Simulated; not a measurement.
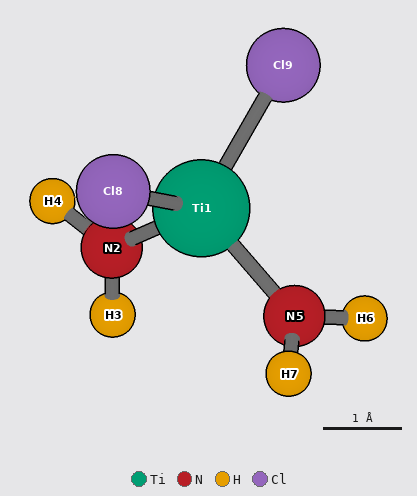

*The structure as given in the input (ball-and-stick view, seen at a tilt; atoms are numbered from 1 in the order of the input). Sticks mark near contacts.*

# Run report: TiN2H4Cl2, single-point calculation

The run: single-point calculation of TiN2H4Cl2 (Ti(NH2)2Cl2). Method and program: RKS PBE0-D4/def2-TZVP.

The geometry comes from this level: r2SCAN-D4/def2-SVP. Figures and captions count atoms from 1; the log counts them from 0 in places.

**Log**
```
Functional definition: PBE0
  name "PBE0"
  cite "Adamo & Barone, J. Chem. Phys. 110, 6158 (1999) doi:10.1063/1.478522"
  cite "Perdew, Burke & Ernzerhof, Phys. Rev. Lett. 77, 3865 (1996) doi:10.1103/PhysRevLett.77.3865"
  parent pbe
  parameter a = 0.25
  parameter kappa = 0.804
  parameter beta = 0.06672455060314922
  exchange = (1 - a)*pbe_x(kappa = kappa, mu = beta*pi^2/3) + a*exact_x
  correlation = pbe_c(beta = beta)
these checks for a lower state are left out or cut short: starts
1488 factors; their error is unknown
mean field evaluation 1: about -51192.4887 eV, gradient 1.7e2 eV
mean field evaluation 2: about -51196.0255 eV, gradient 5.2e0 eV
mean field evaluation 4: about -51196.3548 eV, gradient 3.0e-1 eV
mean field evaluation 8: about -51196.3550 eV, gradient 2.1e-5 eV
mean field -51196.35501518 eV, -1881.4313446719 hartree, gradient 2.1e-5 eV, S^2 0.000000; 0 other end points of the search recorded, 0 dependent functions left out
the calculation of the forces begins
reference -51196.35505143 eV, -1881.4313460042 hartree; 37, 37 occupied and 168, 168 virtual orbitals, 1488 factors
Total energy: -51196.58042858 eV, -1881.4396284618 hartree
Atom 0 at    -0.495402    -0.051572    -0.357782 Å, force    -0.064972    -0.009489    -0.024189 eV/Å
Atom 1 at    -0.451465     0.009073     1.495454 Å, force    -0.028425     0.014616     0.458629 eV/Å
Atom 2 at     0.365975     0.109228     2.092932 Å, force    -0.292182    -0.039708    -0.245868 eV/Å
Atom 3 at    -1.300679    -0.057466     2.058246 Å, force     0.294836     0.025550    -0.198715 eV/Å
Atom 4 at     1.268522     0.076985    -0.891125 Å, force     0.427774     0.030199    -0.209075 eV/Å
Atom 5 at     1.866179    -0.724167    -1.095171 Å, force    -0.219365     0.283793     0.074194 eV/Å
Atom 6 at     1.715167     0.945083    -1.186996 Å, force    -0.163787    -0.308700     0.109235 eV/Å
Atom 7 at    -1.630390     1.692255    -1.120075 Å, force     0.028597    -0.071152     0.020794 eV/Å
Atom 8 at    -1.337907    -1.999419    -0.995473 Å, force     0.017525     0.074892     0.014995 eV/Å
Dipole moment:     0.632926     0.062868     0.398787 e Å
Checks for a lower state left out: starts
```

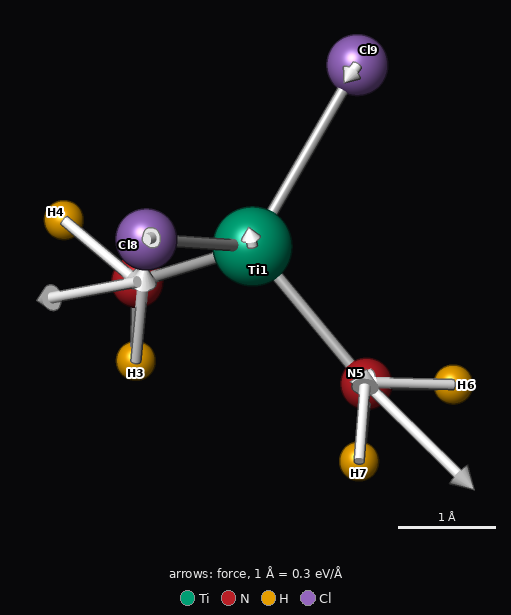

*Forces on the atoms as white arrows (ball-and-stick view, seen at a tilt; atoms are numbered from 1 in the order of the input).*

The largest act on N5 (0.48 eV/Å); N2 (0.46 eV/Å); H3 (0.38 eV/Å); H6, H7 (0.37 eV/Å), among others. The geometry is not a stationary point of this energy.

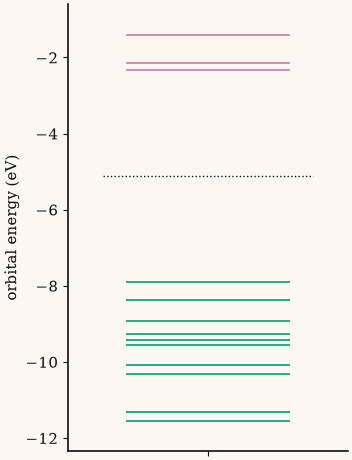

*Orbital energies near the frontier; the dotted line parts filled from empty levels, and levels within 0.02 eV of each other stand side by side.*

Highest filled −7.90 eV, lowest empty −2.33 eV, 5.57 eV apart.

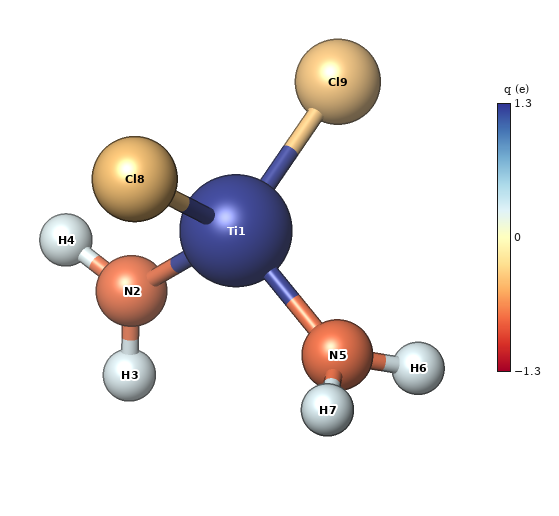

*Mulliken charges, as the colour of each atom (ball-and-stick view, seen at a tilt; atoms are numbered from 1 in the order of the input; Mulliken charges depend strongly on the basis).*

By element: Ti +1.26, N −0.77 to −0.76, H +0.25 to +0.26 and Cl −0.38 e.

This output came from the following input.

**Input**
```yaml
crystal:
  periodic: [false, false, false]
  atoms:
    - {symbol: Ti, position_ang: [-0.495402, -0.051572, -0.357782]}
    - {symbol: N, position_ang: [-0.451465, 0.009073, 1.495454]}
    - {symbol: H, position_ang: [0.365975, 0.109228, 2.092932]}
    - {symbol: H, position_ang: [-1.300679, -0.057466, 2.058246]}
    - {symbol: N, position_ang: [1.268522, 0.076985, -0.891125]}
    - {symbol: H, position_ang: [1.866179, -0.724167, -1.095171]}
    - {symbol: H, position_ang: [1.715167, 0.945083, -1.186996]}
    - {symbol: Cl, position_ang: [-1.630390, 1.692255, -1.120075]}
    - {symbol: Cl, position_ang: [-1.337907, -1.999419, -0.995473]}
basis:
  gaussian: {orbitals: def2-TZVP, initial_orbitals: start.molden}
hamiltonian: {xc: pbe0, dispersion: d4}
scf: {omitted_lower_state_checks: [starts]}
output: {forces: true, orbitals: {seedname: orbitals}}
```

Command:
```bash
dft run in.yaml --threads 4 --pin off --events-out ev --progress --plain --max-ram 4787MiB
```

**Results in brief**

- outcome: converged
- total energy: −51196.5804 eV
- mean-field energy: −51196.3551 eV
- dispersion energy: −0.2254 eV
- SCF solution under orbital rotations: stable
- HOMO: −7.90 eV
- LUMO: −2.33 eV
- largest force (length of the vector): 0.477 eV/Å
- dipole moment: 3.61 D
- hardware: 4 threads of Arm Neoverse V1, 23 GiB of memory available, shared host
- wall time: 6 s (CPU time 21 s)
- peak memory: 0.65 GiB
